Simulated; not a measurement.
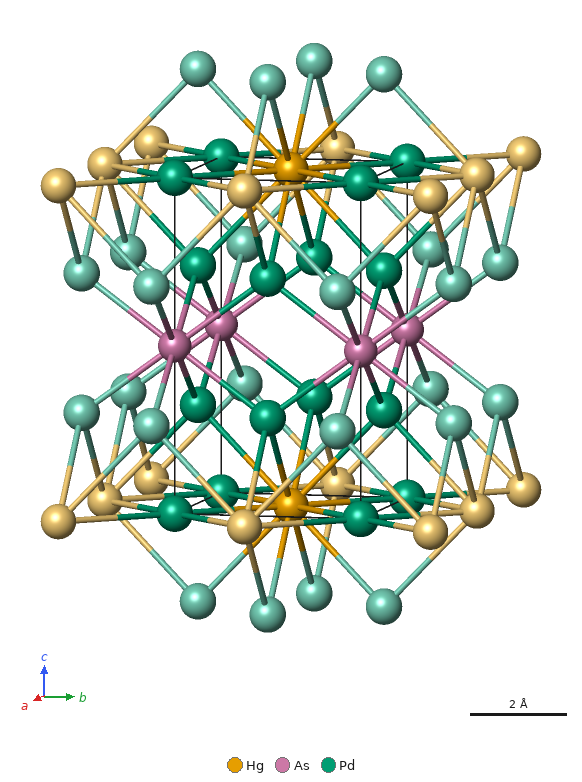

**Figure 1.** The structure (ball-and-stick view of the cell of the calculation, seen slightly off an axis; neighbours outside the cell are drawn fainter).

**Single-point calculation, with input and output: HgPd$_{5}$As**

- system: HgPd$_{5}$As (P4/mmm, 7 atoms in the cell)
- method: DFT PBEsol, scalar-relativistic, plane waves, PAW, no spin polarisation

The structure derives from a Materials Project entry.

The input
```yaml
crystal:
  lattice:
    - [4.02172703, 0.0, 0.0]
    - [0.0, 4.02172703, 0.0]
    - [0.0, 0.0, 7.09059946]
  atoms:
    - { symbol: Hg, position: [0.5, 0.5, 0.0] }
    - { symbol: As, position: [0.0, 0.0, 0.5] }
    - { symbol: Pd, position: [0.0, 0.0, 0.0] }
    - { symbol: Pd, position: [0.5, 0.0, 0.70767343] }
    - { symbol: Pd, position: [0.0, 0.5, 0.70767343] }
    - { symbol: Pd, position: [0.5, 0.0, 0.29232657] }
    - { symbol: Pd, position: [0.0, 0.5, 0.29232657] }
basis:
  ecutwfc: 420
  fft_grid_basis: typed
kpoints:
  mp_grid: { grid: [8, 8, 6] }
hamiltonian:
  xc: pbesol
  pseudopotentials: { kind: paw }
scf:
  occupations: { method: gaussian, width: 0.05 }
output:
  forces: true
  stress: true
  eigenvalues: true
  bader: true
  write_density: true
  volumetric_format: npy
```

Launch command:
```bash
dft run input.yaml --threads 2 --pin off --max-ram 4096MiB --backend cpu --events-out ev --progress --plain --runs-dir out
```

What the program printed
```
Engine: dft, aarch64-unknown-linux-gnu
Pseudopotentials: kind: paw
Pseudopotential: Hg, paw, valence charge 20, recommended cutoff 420 eV (normal), Hg.paw
Pseudopotential: As, paw, valence charge 15, recommended cutoff 420 eV (normal), As.paw
Pseudopotential: Pd, paw, valence charge 18, recommended cutoff 420 eV (normal), Pd.paw
Functional definition: PBEsol
  exchange = pbesol_x
  correlation = pbesol_c
Crystal: 7 atoms, lattice volume = 114.685 Å³
Basis set: ecut = 420 eV, 2239 PW (Γ), exchange–correlation on 54×54×96 points (8 copies of the dense FFT grid, shifted against one another)
Bands: 75, of which v1, the nominal top of the filled ones, is band 63 counted from 1 (62 counted from 0)
Symmetry: 16 space group operations
Space group: P4/mmm (ITA 123), of the structure as read, at distance tolerance 4.9e-5 Å
k-points: 60 of 384
Non-local potential: Hg, projectors of the file, l = 0: 3, l = 1: 2, l = 2: 2, l = 3: 1
Non-local potential: As, projectors of the file, l = 0: 2, l = 1: 2, l = 2: 3, l = 3: 1
Non-local potential: Pd, projectors of the file, l = 0: 2, l = 1: 2, l = 2: 2, l = 3: 1
PAW form: soft (Blöchl's): semilocal exchange-correlation on the pseudo side does not see the compensation charge
PAW frozen core: Hg, regenerated for the run's functional, and the local potential with it (the file was generated under x = pbe(κ = 0.804, μ = 0.2195149727645171), c = pbe(β = 0.06672455060314922))
PAW frozen core: As, regenerated for the run's functional, and the local potential with it (the file was generated under x = pbe(κ = 0.804, μ = 0.2195149727645171), c = pbe(β = 0.06672455060314922))
PAW frozen core: Pd, regenerated for the run's functional, and the local potential with it (the file was generated under x = pbe(κ = 0.804, μ = 0.2195149727645171), c = pbe(β = 0.06672455060314922))
PAW one-centre angular grid: Hg, 590 points (default); XC on 64 Gauss nodes
PAW one-centre angular grid: As, 590 points (default); XC on 64 Gauss nodes
PAW one-centre angular grid: Pd, 590 points (default); XC on 64 Gauss nodes
Initial density: superposition of atomic densities (neutral atoms: chi_scale 0, normalization atom), corrected by the library's trained network
Initial wavefunctions: pseudopotential atomic-orbital guess
Functional: x = pbesol(κ = 0.804, μ = 0.12345679012345678), c = pbesol(β = 0.046)
SCF iter   1: F=—  HF=-53016.572391 eV  |F-HF|=—  |Δ(HF+E_count)|=         —  Δρ=1.10e-2  dr2=1.43e-1  ethr=1.77e-3  ⟨swp⟩=5.6  Hψ=16360  notcnv=0  defer=6
preconditioner: auto → LDOS  [metal: Δε(μ)=0.029 eV  Ē_g=9.196 eV  σ=0.050 eV  W_gap=0.32  n_scr=38 (ndim 8)  ℏωp=28.4 eV  f_vac=0.016  D(μ)=2.95/eV (n_scr^D=16)  β→1.0]
SCF iter   2: F=—  HF=-53016.594919 eV  |F-HF|=—  |Δ(HF+E_count)|=   2.25e-2  Δρ=1.43e-2  dr2=2.10e-1  ethr=1.15e-4  ⟨swp⟩=2.4  Hψ=8961  notcnv=0  defer=360
SCF iter   3: F=—  HF=-53016.538478 eV  |F-HF|=—  |Δ(HF+E_count)|=   5.64e-2  Δρ=1.19e-3  dr2=1.54e-3  ethr=1.15e-4  ⟨swp⟩=2.0  Hψ=7550  notcnv=0  defer=360
SCF iter   4: F=—  HF=-53016.538106 eV  |F-HF|=—  |Δ(HF+E_count)|=   3.72e-4  Δρ=2.54e-4  dr2=1.37e-4  ethr=1.23e-6  ⟨swp⟩=2.0  Hψ=7746  notcnv=0  defer=360
SCF iter   5: F=—  HF=-53016.538068 eV  |F-HF|=—  |Δ(HF+E_count)|=   3.85e-5  Δρ=3.91e-5  dr2=1.27e-6  ethr=1.09e-7  ⟨swp⟩=2.0  Hψ=6153  notcnv=0  defer=360
SCF iter   6: F=—  HF=-53016.538064 eV  |F-HF|=—  |Δ(HF+E_count)|=   3.75e-6  Δρ=9.10e-6  dr2=9.11e-8  ethr=8.00e-11  ⟨swp⟩=8.8  Hψ=20525  notcnv=0
SCF iter   7: F=-53016.538064 eV  HF=-53016.538064 eV  |F-HF|=3.14e-9  |Δ(HF+E_count)|=   5.46e-8  Δρ=1.79e-6  dr2=2.60e-9  ethr=7.29e-11  ⟨swp⟩=4.1  Hψ=14274  notcnv=0
SCF 1 converged in 7 iterations: F = -53016.538064 eV  dr2 = 2.60e-9
  greatest PAW one-centre occupation: 1.000 electrons in one spin orbital (limit 2), on the Hg atom at site 0 (counted from 0), in its partial waves of l = 0
SCF converged after 7 iterations
Free energy (F): -53016.538064 eV
Harris-Foulkes:  -53016.538064 eV  (|F-HF|=3.14e-9)
Internal energy: -53016.534073 eV  (E = F + TS)
E sigma→0 (E₀):  -53016.536069 eV
Entropy (-TS):   -0.003991 eV (-0.570 meV/atom)
Fermi energy:    17.668093 eV
--- Per-component energies (eV) ---
  E_band       = -1336.199239
  E_kinetic    = 3278.130872
  E_local      = -13302.005185  (includes V_loc(G=0)·N_el)
  E_nonlocal   = 509.445234
  E_hartree    = 5721.291437
  E_xc         = -1136.004284
  E_vxc        = -1396.952158  (∫ρ·V_xc dr)
  E_paw        = -30022.650794  (= ΣΔE_a)
  E_vpaw       = -1867.401471  (= ΣTr[D̂ρ^β])
  E_aug_tail   = 0.001886  (compensation charges beyond the density's cutoff)
  E_ewald      = -18067.550939
  E_core_change = 2.807700  (= ΣΔE_core)
  E_smearing   = -0.003991  (= −TS)
  E_closure    = 0.000000  (closes the sum)
  Σ components = -53016.538064   (vs F -53016.538064, Δ=0.00e0)
--- Forces (eV/Å), atoms counted from 1 ---
  atom   1  Hg     0.00000000     0.00000000     0.00000000
  atom   2  As     0.00000000     0.00000000     0.00000000
  atom   3  Pd     0.00000000     0.00000000     0.00000000
  atom   4  Pd     0.00000000     0.00000000     0.04308458
  atom   5  Pd     0.00000000     0.00000000     0.04308458
  atom   6  Pd     0.00000000     0.00000000    -0.04308458
  atom   7  Pd     0.00000000     0.00000000    -0.04308458
  max |Σ_I F_I| component: 3.47e-29 eV/Å
--- Stress (GPa, compression-positive) ---
       -4.662388       0.000000       0.000000
        0.000000      -4.662388       0.000000
        0.000000       0.000000      -4.987138
  P = ⅓ Tr σ = -4.7706 GPa (-47.706 kbar)
--- Band table (eV; the first three rows and the last of 60) ---
  k-point 0: bands = ["-96.8797", "-66.4288", "-66.4248", "-66.4047", "-66.4010", "-65.9218", "-45.2691", "-45.2691", "-45.2642", "-32.3497", "-32.3497", "-32.3419", "-32.3419", "-32.2360", "-32.2038", "-32.1845", "-32.1491", "-32.0233", "-32.0233", "-32.0189", "-32.0189", "-31.7011", "-31.7011", "-31.6574", "-18.5654", "-18.5654", "-18.5628", "-18.5522", "-18.5475", "5.1485", "10.2517", "10.4812", "10.7131", "10.8503", "10.8568", "10.8568", "10.9073", "12.4281", "12.4281", "13.2709", "13.5518", "13.5683", "13.6603", "14.4250", "14.4289", "14.4289", "14.7592", "15.4628", "15.4628", "16.1220", "16.1293", "16.1951", "16.2976", "16.2976", "16.5030", "16.6441", "16.6663", "16.7020", "16.7821", "16.7821", "17.4578", "17.4849", "17.9250", "17.9250", "20.4314", "20.7384", "23.4465", "23.4477", "23.4477", "24.1108", "24.1108", "24.3772", "26.8604", "27.0445", "27.4567"]
  k-point 1: bands = ["-96.8797", "-66.4288", "-66.4248", "-66.4047", "-66.4010", "-65.9218", "-45.2691", "-45.2691", "-45.2642", "-32.3492", "-32.3492", "-32.3424", "-32.3424", "-32.2375", "-32.2036", "-32.1829", "-32.1492", "-32.0233", "-32.0233", "-32.0189", "-32.0189", "-31.7011", "-31.7011", "-31.6576", "-18.5654", "-18.5654", "-18.5628", "-18.5522", "-18.5475", "5.1583", "10.1445", "10.4892", "10.7139", "10.7250", "10.8433", "10.8433", "11.1028", "12.4632", "12.4632", "13.3340", "13.4787", "13.5293", "13.6987", "14.4521", "14.4521", "14.5029", "14.7824", "15.5418", "15.5418", "15.9036", "15.9722", "16.0847", "16.0847", "16.4600", "16.5387", "16.5718", "16.5824", "16.5824", "16.6673", "16.9311", "17.4580", "17.4848", "18.3677", "18.3677", "19.8333", "21.1957", "22.6632", "22.6632", "23.4500", "24.3345", "24.8912", "24.8912", "26.8005", "27.0131", "27.1959"]
  k-point 2: bands = ["-96.8797", "-66.4287", "-66.4249", "-66.4047", "-66.4010", "-65.9218", "-45.2691", "-45.2691", "-45.2642", "-32.3481", "-32.3481", "-32.3435", "-32.3435", "-32.2401", "-32.2033", "-32.1799", "-32.1496", "-32.0234", "-32.0234", "-32.0188", "-32.0188", "-31.7011", "-31.7011", "-31.6580", "-18.5654", "-18.5654", "-18.5628", "-18.5522", "-18.5475", "5.1781", "9.9520", "10.5055", "10.6791", "10.7155", "10.8177", "10.8177", "11.2814", "12.5330", "12.5330", "13.2549", "13.4818", "13.5221", "13.7448", "14.5333", "14.5333", "14.6356", "14.8454", "15.5925", "15.6409", "15.6409", "15.7609", "15.7609", "16.0790", "16.3221", "16.3221", "16.5374", "16.5691", "16.6189", "16.6692", "17.1773", "17.4583", "17.4845", "19.1490", "19.1622", "19.1622", "21.5955", "21.6798", "21.6798", "23.4568", "24.2292", "25.8951", "25.8951", "26.6740", "26.7510", "27.4500"]
  k-point 59: bands = ["-96.8796", "-66.4165", "-66.4165", "-66.4128", "-66.4128", "-65.9219", "-45.2697", "-45.2697", "-45.2642", "-32.4284", "-32.4139", "-32.2455", "-32.2400", "-32.2184", "-32.2184", "-32.1692", "-32.1692", "-32.1253", "-32.1203", "-31.9571", "-31.9531", "-31.6999", "-31.6999", "-31.6578", "-18.5675", "-18.5675", "-18.5619", "-18.5512", "-18.5476", "5.8841", "10.5248", "10.5838", "10.5838", "11.1110", "11.3945", "11.8871", "12.2293", "12.2293", "13.2755", "13.6882", "13.7709", "13.7709", "14.1716", "14.1716", "14.2400", "14.9067", "15.1815", "15.1815", "15.3134", "15.3558", "15.3558", "15.4814", "15.5538", "15.5538", "15.9149", "15.9149", "16.1084", "16.2125", "16.6353", "16.8353", "17.3090", "17.3857", "18.2056", "18.2056", "18.5322", "18.7116", "18.7116", "22.9143", "23.0933", "24.1867", "24.9121", "24.9121", "25.0178", "25.0178", "26.6678"]
--- Bader charges: 7 sites ---
  site symbol  charge [e]  shift [e]
     0     Hg      0.1059     0.0000
     1     As      0.2874     0.0011
     2     Pd     -0.0963     0.0000
     3     Pd     -0.0743     0.0003
     4     Pd     -0.0743     0.0003
     5     Pd     -0.0742     0.0003
     6     Pd     -0.0743     0.0003
  estimated error of the sums over rays = 4.2e-4 e
```

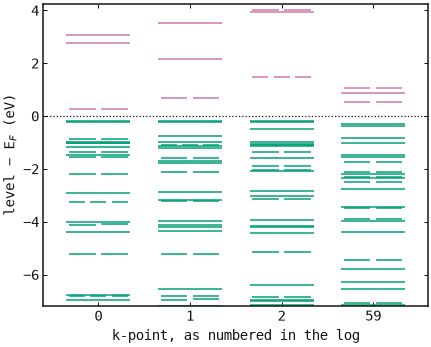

**Figure 2.** Kohn–Sham levels near the Fermi level (dotted) at the few k-points that the log prints; levels within 0.02 eV of each other stand side by side. The system is metallic on the full mesh.

Results in brief

```json
{"quantity": "outcome", "value": "converged"}
{"quantity": "space group (tolerance 0.01 Å)", "value": "P4/mmm (123)"}
{"quantity": "electrons treated", "value": "125"}
{"quantity": "free energy", "value": "−53016.5381 eV"}
{"quantity": "Fermi energy", "value": "17.668 eV"}
{"quantity": "gap on the k-point mesh", "value": "none (metallic)"}
{"quantity": "pressure", "value": "−4.77 GPa"}
{"quantity": "largest force (length of the vector)", "value": "0.043 eV/Å"}
{"quantity": "hardware", "value": "2 threads of Arm Neoverse N1, 98 GiB of memory available, shared host"}
{"quantity": "wall time", "value": "56 s (CPU time 1.8 min)"}
{"quantity": "peak memory", "value": "0.65 GiB"}
```

Remarks

Spin–orbit coupling is left out, which matters for Hg.
